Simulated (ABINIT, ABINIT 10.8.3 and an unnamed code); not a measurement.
# Li2HN (Imm2): Bethe-Salpeter spectra with ABINIT

Aim: the absorption spectrum of Li2HN (Imm2) with electron-hole interaction, and what each part of the kernel does.

Calculated with ABINIT 10.8.3 and the unnamed code; LDA and many-body steps on it, plane waves.

## Step 1: Set-up

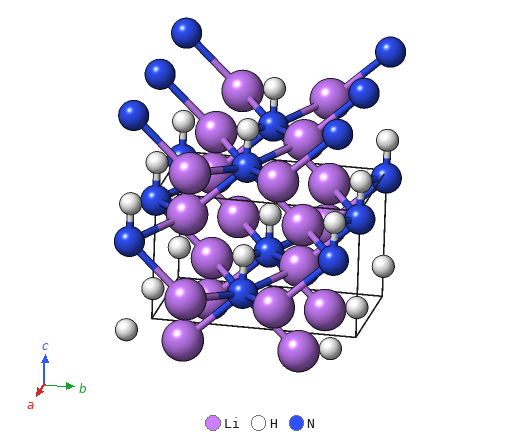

Start, viewed slightly off an axis; lithium purple, hydrogen white, nitrogen blue. 2×1×2 cells are drawn. This picture shows the conventional cell, with its axes. Bonds to atoms that aren't drawn are left out. Some periodic images of atoms are drawn too.

Structure file:

```cif
data_structure
_symmetry_space_group_name_H-M 'P 1'
_symmetry_Int_Tables_number 1
_cell_length_a 3.6686
_cell_length_b 3.6686
_cell_length_c 3.6686
_cell_angle_alpha 122.192
_cell_angle_beta 84.880
_cell_angle_gamma 123.814
_cell_volume 33.17
loop_
_atom_site_label
_atom_site_type_symbol
_atom_site_fract_x
_atom_site_fract_y
_atom_site_fract_z
_atom_site_occupancy
Li1 Li 0.80591 0.52204 0.28387 1
Li2 Li 0.23816 0.52204 0.71613 1
H3 H 0.23749 0.23749 0.00000 1
N4 N 0.93844 0.93844 0.00000 1
```

The cell and positions are those that the Materials Project relaxed with its own functionals (PBE, PBE+U or r2SCAN), kept fixed.

## Step 2: Empty states on the mesh, 4×4×4 mesh, 39 bands

This step: ABINIT 10.8.3; DFT, LDA, plane waves, norm-conserving pseudopotentials.

The sums over transitions need many empty states on a uniform mesh; this step solves for them.

Input file run.abi:

```
acell 3*1.0 Angstrom
rprim 
  -1.773195000000 2.707375000000 1.727571000000
  1.773195000000 -2.707375000000 1.727571000000
  1.773195000000 2.707375000000 -1.727571000000
ntypat 3
znucl 3 1 7
natom 4
typat 1 1 2 3
xred 
  0.805913000000 0.522038000000 0.283875000000
  0.238163000000 0.522038000000 0.716125000000
  0.237489000000 0.237489000000 0.000000000000
  0.938435000000 0.938435000000 0.000000000000
pp_dirpath "pseudos"
pseudos "Li.upf, H.upf, N.upf"
ecut 36
ngkpt 4 4 4
nshiftk 1
shiftk 0 0 0
kptopt 1
chksymbreak 0
iscf -2
irdden 1
istwfk *1
nband 39
nbdbuf 4
tolwfr 1e-09
nstep 60
prtvol 0
indata_prefix "in"
outdata_prefix "out"
tmpdata_prefix "tmp"
```

Started as:

```
$ OMP_NUM_THREADS=1 mpirun -n 4 abinit run.abi > log
```

Numbers of over 12 decimals in the logs are rounded to 6 here.

The program printed:

```text
.Version 10.8.3 of ABINIT. v10.8.2 released Aug 2026.

 Symmetries : space group Im m 2 (# 44); Bravais oI (body-center ortho.)
[... echo of the input left out ...]
== DATASET  1 ==================================================================
-   mpi_nproc: 4, omp_nthreads: 1 (-1 if OMP is not activated)

--- !DatasetInfo
iteration_state: {dtset: 1, }
dimensions: {natom: 4, nkpt: 18, mband: 39, nsppol: 1, nspinor: 1, nspden: 1, mpw: 2332, }
cutoff_energies: {ecut:  36.0, pawecutdg:  -1.0, }
[...]
0.79034    0.87634    0.93090    0.97692    1.18133    1.27968    1.36412    1.37555
   1.44115    1.47102    1.48917    1.52128    1.54764    1.55210    1.64665    1.67805
   1.71557    1.80631    1.81145    1.86488    1.86724    1.92575    1.95819
 prteigrs : prtvol=0 or 1, do not print more k-points.

== END DATASET(S) ==============================================================
================================================================================

 -outvars: echo values of variables after computation  --------
            nband          39
             nkpt          18
          spgroup          44
 [... the other variables as echoed above ...]

 Calculation completed.
```

Wall time 9.9 s (4 MPI ranks of Arm Neoverse V1, shared host); peak memory 0.27 GiB.

Numbers from this step:

| Property | Result |
| --- | --- |
| gap | 2.660 eV |
| k of the valence top | 0, 0, 0 |
| k of the conduction bottom | 0.5, 0.5, 0.5 |
| least direct gap | 2.851 eV |
| k points computed | 18 |
| lowest point of the top converged band, above the valence top | 44.44 eV |

On this mesh the gap is 2.660 eV.

The density comes from a self-consistent run that is not shown.

## Step 3: Screening, 4×4×4 mesh, 35 bands, screening to 119.7 eV

The RPA dielectric matrix is built and inverted for each q.

This step: RPA screening on LDA, plane waves, norm-conserving pseudopotentials.

Edit run.abi of step 2 so:

```diff
@@ -22,10 +22,11 @@
 chksymbreak 0
-iscf -2
-irdden 1
 istwfk *1
-nband 39
-nbdbuf 4
-tolwfr 1e-09
-nstep 60
-prtvol 0
+occopt 1
+irdwfk 1
+optdriver 3
+nband 35
+ecuteps 4.4
+inclvkb 2
+awtr 1
+symchi 1
 indata_prefix "in"
```

The program printed:

```text
.Version 10.8.3 of ABINIT. v10.8.2 released Aug 2026.

 Symmetries : space group Im m 2 (# 44); Bravais oI (body-center ortho.)
[... echo of the input left out ...]
== DATASET  1 ==================================================================
-   mpi_nproc: 4, omp_nthreads: 1 (-1 if OMP is not activated)

--- !DatasetInfo
iteration_state: {dtset: 1, }
dimensions: {natom: 4, nkpt: 18, mband: 35, nsppol: 1, nspinor: 1, nspden: 1, mpw: 2332, }
cutoff_energies: {ecut:  36.0, pawecutdg:  -1.0, }
[...]
--------------------------------------------------------------------------------
[... chi0 elements left out ...]
 For q-point:  0.000010 0.000020 0.000030
  dielectric constant =   3.5019
  dielectric constant without local fields =   3.9140

  Average fulfillment of the sum rule on Im[epsilon] for q-point    1 :     49.16  [%]
[... wings left out ...]
  q-point number  2        q = ( 0.250000, 0.000000, 0.000000) [r.l.u.]
--------------------------------------------------------------------------------
[... chi0 elements left out ...]
  Average fulfillment of the sum rule on Im[epsilon] for q-point    2 :     68.31  [%]

 [... 16 further q-points ...]
```

Wall time 55 s (4 MPI ranks); peak memory 1.7 GiB.

Numbers from this step:

```yaml
eps_infinity_with_local_fields_on_this_mesh_along_the_program_s_q_direction: 3.502
the_same_without_local_fields: 3.914
plasma_frequency: 22.33 eV
plane_waves_in_the_screening_matrix: 105
```

Local fields lower ε∞ by 11 %. On a Γ-centred mesh this coarse the value itself is usually too large, while a short band sum pulls it down.

## Step 4: Self-energy, 4×4×4 mesh, 35 bands, screening to 119.7 eV

The self-energy is evaluated for the states that the input lists, and the levels follow from it, in one-shot runs by the linearised quasiparticle equation.

This step: G0W0 on LDA, plane waves, norm-conserving pseudopotentials.

Edit run.abi of step 3 so:

```diff
@@ -25,8 +25,17 @@
 irdwfk 1
-optdriver 3
+optdriver 4
 nband 35
+gwcalctyp 0
+ecutsigx 36
+symsigma 1
+nkptgw 2
+kptgw 
+  0.0000000000 0.0000000000 0.0000000000
+  0.5000000000 0.5000000000 0.5000000000
+bdgw 
+  5 8
+  5 8
 ecuteps 4.4
-inclvkb 2
-awtr 1
-symchi 1
+irdscr 1
+ppmodel 1
 indata_prefix "in"
```

The program printed:

```text
.Version 10.8.3 of ABINIT. v10.8.2 released Aug 2026.

 Symmetries : space group Im m 2 (# 44); Bravais oI (body-center ortho.)
[... echo of the input left out ...]
== DATASET  1 ==================================================================
-   mpi_nproc: 4, omp_nthreads: 1 (-1 if OMP is not activated)

--- !DatasetInfo
iteration_state: {dtset: 1, }
dimensions: {natom: 4, nkpt: 18, mband: 35, nsppol: 1, nspinor: 1, nspden: 1, mpw: 2332, }
cutoff_energies: {ecut:  36.0, pawecutdg:  -1.0, }
[...]
Band     E0 <VxcDFT>   SigX SigC(E0)      Z dSigC/dE  Sig(E)    E-E0       E
[...]
7   3.814  -9.280  -4.611  -3.257   0.829  -0.207  -8.110   1.170   4.984
        8   9.549 -10.723  -4.975  -3.854   0.815  -0.228  -9.180   1.543  11.092

== END DATASET(S) ==============================================================
================================================================================

 -outvars: echo values of variables after computation  --------
           etotal      0.0000000000E+00
            nband          35
             nkpt          18
          spgroup          44
 [... the other variables as echoed above ...]

 Calculation completed.
```

Elapsed: 8.3 s, on 4 MPI ranks; peak memory 1.3 GiB; 33 s of CPU time.

This step gave:

```
G0W0 gap on the points computed              : 4.372 eV
starting gap on the mesh                     : 2.660 eV
k of the valence top                         : 0, 0, 0
k of the conduction bottom                   : 0.5, 0.5, 0.5
least direct G0W0 gap on the computed points : 4.54 eV
```

The gap on the mesh goes from 2.66 eV to 4.37 eV, a correction of +1.71 eV.

The gap opens by 1.712 eV; the next steps shift the empty bands rigidly by 1.712 eV.

## Step 5: Excitons

Optical absorption needs the electron-hole interaction, solved here in a basis of vertical transitions on the mesh.

This step: Bethe-Salpeter equation on LDA with a scissors shift, plane waves, norm-conserving pseudopotentials.

Edit run.abi of step 4 so:

```diff
@@ -25,17 +25,17 @@
 irdwfk 1
-optdriver 4
-nband 35
-gwcalctyp 0
-ecutsigx 36
-symsigma 1
-nkptgw 2
-kptgw 
-  0.0000000000 0.0000000000 0.0000000000
-  0.5000000000 0.5000000000 0.5000000000
-bdgw 
-  5 8
-  5 8
-ecuteps 4.4
+optdriver 99
+bs_calctype 1
+mbpt_sciss 1.712 eV
+bs_loband 4
+nband 9
+bs_exchange_term 1
+bs_coulomb_term 11
+bs_coupling 0
+bs_algorithm 1
+bs_freq_mesh 0 11 0.1 eV
+zcut 0.15 eV
+ecuteps 4
+ecutwfn 18
+inclvkb 2
 irdscr 1
-ppmodel 1
 indata_prefix "in"
```

The program printed:

```text
.Version 10.8.3 of ABINIT. v10.8.2 released Aug 2026.

 Symmetries : space group Im m 2 (# 44); Bravais oI (body-center ortho.)
[... echo of the input left out ...]
== DATASET  1 ==================================================================
-   mpi_nproc: 4, omp_nthreads: 1 (-1 if OMP is not activated)

--- !DatasetInfo
iteration_state: {dtset: 1, }
dimensions: {natom: 4, nkpt: 18, mband: 9, nsppol: 1, nspinor: 1, nspden: 1, mpw: 828, }
cutoff_energies: {ecut:  18.0, pawecutdg:  -1.0, }
electrons: {nelect:   1.20000000E+01, charge:   0.00000000E+00, occopt:   1.00000000E+00, tsmear:   1.00000000E-02, }

 Exciton: Calculation of dielectric properties by solving the Bethe-Salpeter equation
 in frequency domain and reciprocal space on a transitions basis set.
 Based on a program developed by L. Reining, V. Olevano, F. Sottile,
 S. Albrecht, and G. Onida. Incorporated in ABINIT by M. Giantomassi.

.Using double precision arithmetic ; gwpc =  8

[... cell and pseudopotentials left out ...]
--------------------------------------------------------------------------------

 ==== K-mesh for the wavefunctions ====
 Number of points in the irreducible wedge :    18
[... list of points left out ...]
 Together with  4 symmetry operations and time-reversal symmetry
 yields    64 points in the full Brillouin Zone.

 ==== Q-mesh for the screening function ====
 Number of points in the irreducible wedge :    18
[... list of points left out ...]
 Together with  4 symmetry operations and time-reversal symmetry
 yields    64 points in the full Brillouin Zone.

 vcoul_init : cutoff-mode = AUXILIARY_FUNCTION
 q-points for optical limit:   1
     1)      0.000010    0.000020    0.000030
 setmesh: FFT mesh size selected  =    15x   15x   15
          total number of points  =         3375

 ==== Fundamental parameters for the solution of the Bethe-Salpeter equation: ====
 Algorithm: Direct diagonalization.
 Dimension of the v, W matrices,  npweps  = 89
 Cutoff for the wavefunctions,    npwwfn  = 817
 Number of k-points in the IBZ,   nkibz   = 18
 Highest empty band included,     nband   = 9
 === Spin UP ===
 Number of resonant transitions          576
 Lowest occupied state                   4
 Highest occupied state                  6
 Lowest unoccupied state                 7
 Highest unoccupied state                9
 Minimum frequency [eV]           Emin    =   0.00
 Maximum frequency [eV]           Emax    =  11.00
 Frequency step [eV]              dE      =   0.10
 Lorentzian broadening [eV]       eta     =   0.15
 RPA L0 with KS energies and KS wavefunctions
 Scissors operator energy [eV] =          1.71
 Local fields effects (v term) included
 Excitonic effects (W term) included
 Full W_GG' included
 W is read from an external SCR file
 Resonant-only calculation (Hermitian case)

 Calculating epsilon_Macro(q-->0,w), along the following directions:
 q = (  0.876015  0.000000  0.000000) [r.l.u.]
 q = (  0.000000  0.744314  0.000000) [r.l.u.]
 q = (  0.000000  0.000000  0.892268) [r.l.u.]
 q = ( -0.533305  0.533305  0.533305) [r.l.u.]
 q = (  0.814268 -0.814268  0.814268) [r.l.u.]
 q = (  0.519583  0.519583 -0.519583) [r.l.u.]
 Number of electrons calculated from density =   11.9893; Expected =   12.0000
 average of density, n =  0.053555
 r_s =    1.6458
 omega_plasma =   22.3231 [eV]

. Writing resonant excitonic Hamiltonian on file out_BSR; file size=   0.00 [Gb].
 Direct diagonalization of the resonant excitonic Hamiltonian, Matrix size= 576
. Using LAPACK sequential version.
 Excitonic eigenvalues in eV up to n=   32
   3.65342   3.67909   4.74107   4.95810   4.97312   5.02547   5.05862   5.06635
   5.11182   5.14724   5.16256   5.16976   5.18005   5.28874   5.34557   5.46191
   5.46899   5.47860   5.50894   5.52888   5.62790   5.62932   5.63770   5.67440
   5.80282   5.81943   5.83749   5.83775   5.84377   5.85369   5.85719   5.86766

 First excitonic eigenvalue=    3.65 [eV]
 Last  excitonic eigenvalue=   16.62 [eV]

 GW  direct gap       4.56  0.00 [eV]
 EXC direct gap       3.65  0.00 [eV]
 EXC binding energy   0.91  0.00 [eV]

 Excitonic eigenvalues up to the GW energy gap [eV]
  1 (  3.65  0.00)
  2 (  3.68  0.00)

 Macroscopic dielectric function:
 omega [eV] <KS_RPA_nlf>  <GW_RPA_nlf>  <BSE>
   0.0000   3.4431   0.0000   2.9154   0.0000   3.2821   0.0000
   0.1000   3.4439   0.0023   2.9157   0.0009   3.2827   0.0018
   0.2000   3.4462   0.0046   2.9166   0.0019   3.2845   0.0036
   0.3000   3.4500   0.0069   2.9182   0.0028   3.2875   0.0054
   0.4000   3.4554   0.0093   2.9204   0.0038   3.2917   0.0073
   0.5000   3.4624   0.0118   2.9233   0.0048   3.2971   0.0091
   0.6000   3.4710   0.0143   2.9268   0.0058   3.3038   0.0111
   0.7000   3.4813   0.0169   2.9309   0.0067   3.3118   0.0130
   0.8000   3.4934   0.0196   2.9358   0.0078   3.3212   0.0151
   0.9000   3.5074   0.0225   2.9413   0.0088   3.3319   0.0172

 Writing KS-RPA macroscopic dielectric function without local fields to file: out_RPA_NLF_MDF
 Writing GW-RPA macroscopic dielectric function without local fields to file: out_GW_NLF_MDF
 Writing EXC Macroscopic dielectric function to file: out_EXC_MDF

== END DATASET(S) ==============================================================
================================================================================

 -outvars: echo values of variables after computation  --------
           etotal      0.0000000000E+00
            nband           9
             nkpt          18
          spgroup          44
 [... the other variables as echoed above ...]

 Calculation completed.
```

Wall time 5.3 s (4 MPI ranks); peak memory 0.28 GiB.

This step gave:

```yaml
direct_gap_of_the_transition_levels: 4.563 eV
transitions_in_the_window: 576
first_strong_exciton_over_a_fiftieth_of_the_strongest_listed: 3.653 eV
lowest_state: 3.653 eV
binding_of_the_lowest_state_below_the_direct_gap: 0.9099 eV
coulomb_term_of_one_mesh_cell: 0.9086 eV
```

The binding is 1.0 times the screened Coulomb term of one mesh cell (0.91 eV), so it is not shown settled.

The lowest state lies at 3.653 eV, 0.910 eV under the direct gap.

Lines within 3 meV are set at the lowest of them, and the highest group, which the list may cut short, is left out; lines within 3 meV are set at the lowest of them, and the highest group, which the list may cut short, is left out. Exciton lines, with heights relative to the strongest:

```
position (eV)  oscillator strength, relative
        3.653                             43
        3.679                             67
        4.741                             61
        4.958                            100
        4.973                             44
        5.026                            0.5
        5.059                             22
        5.066                             12
        5.112                             22
        5.147                             24
        5.163                            0.3
        5.170                            0.1
        5.180                            7.1
        5.289                            3.5
```

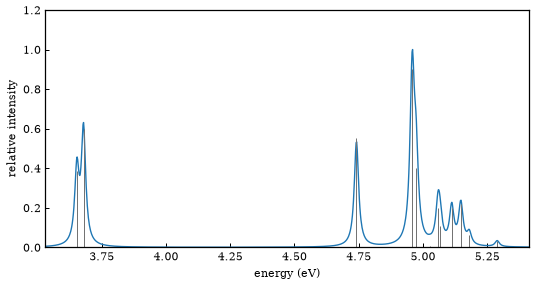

The exciton spectrum, broadened with Lorentzians of width 0.020 eV; bars mark the lines.

The ε₂ has structure finer than the step of the table below, so its rows give means over 0.5 eV, whole bins alone (the curve runs from 0 to 10.9 eV). Peaks (eV: height): BSE 3.70: 2.59, 5.00: 5.30, 6.50: 6.18, 7.00: 3.76, 8.10: 4.84, 9.00: 4.59, 10.60: 2.72; no electron-hole interaction 4.60: 1.40, 6.00: 4.00, 7.50: 5.57, 8.90: 5.37, 9.60: 4.47, 10.40: 5.21; Kohn-Sham, no shift 2.90: 1.36, 4.30: 3.97, 5.70: 5.60, 7.20: 5.48, 7.90: 4.50, 8.70: 5.19, 9.70: 3.09.

Mean over the three Cartesian directions of q; broadening 0.15 eV; transition window only. Limits: finite bands, cutoff and mesh; coarse k mesh; exciton not shown settled in the k mesh. The ε₂ by photon energy; means over each step:

| photon energy (eV) | BSE | no electron-hole interaction | Kohn-Sham, no shift |
| --- | --- | --- | --- |
| 0.5 | 0.00957 | 0.00491 | 0.0123 |
| 1.0 | 0.0204 | 0.0102 | 0.0269 |
| 1.5 | 0.0343 | 0.0162 | 0.0482 |
| 2.0 | 0.0553 | 0.0236 | 0.0927 |
| 2.5 | 0.0953 | 0.0336 | 0.361 |
| 3.0 | 0.223 | 0.0488 | 0.847 |
| 3.5 | 1.40 | 0.0775 | 0.429 |
| 4.0 | 0.946 | 0.175 | 1.89 |
| 4.5 | 1.40 | 0.874 | 3.08 |
| 5.0 | 4.18 | 0.439 | 3.00 |
| 5.5 | 2.73 | 0.916 | 4.26 |
| 6.0 | 2.90 | 3.06 | 3.48 |
| 6.5 | 4.95 | 2.99 | 2.66 |
| 7.0 | 3.28 | 3.45 | 4.44 |
| 7.5 | 3.13 | 4.33 | 3.28 |
| 8.0 | 4.01 | 2.65 | 3.83 |
| 8.5 | 3.15 | 3.58 | 4.58 |
| 9.0 | 3.98 | 4.17 | 3.28 |
| 9.5 | 2.65 | 3.45 | 2.55 |
| 10.0 | 1.84 | 4.02 | 2.24 |
| 10.5 | 2.39 | 4.40 | 1.58 |

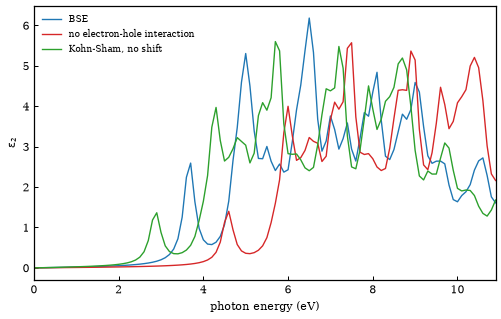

ε₂ against photon energy.

[end of part 1 of 3]

[Paths, hosts, dates, memory and timing lines, banners, echoed tables and standing remarks are left out of the program output.]

[Logs are printed without paths, hosts, clocks, repeated set-up lines and the standing remarks that a program may print on its own settings, such as how far it seeks lower states.]

[Runs of the session that timed out or met a known fault of the program may be left out.]

[Hosts, paths, dates, database ids (printed as entryN), source tags and the programs' standing remarks are cut or masked in the printed files.]

[G0W0 gaps are taken among the corrected bands and points alone; a level outside them can change the order at an edge.]

[Where the unnamed code stands beside ABINIT at settings called matched, ABINIT's density can come from a denser mesh and the files from another edition; pairs whose starting gaps differed by over 0.03 eV were left out, so agreement reads better than it is.]
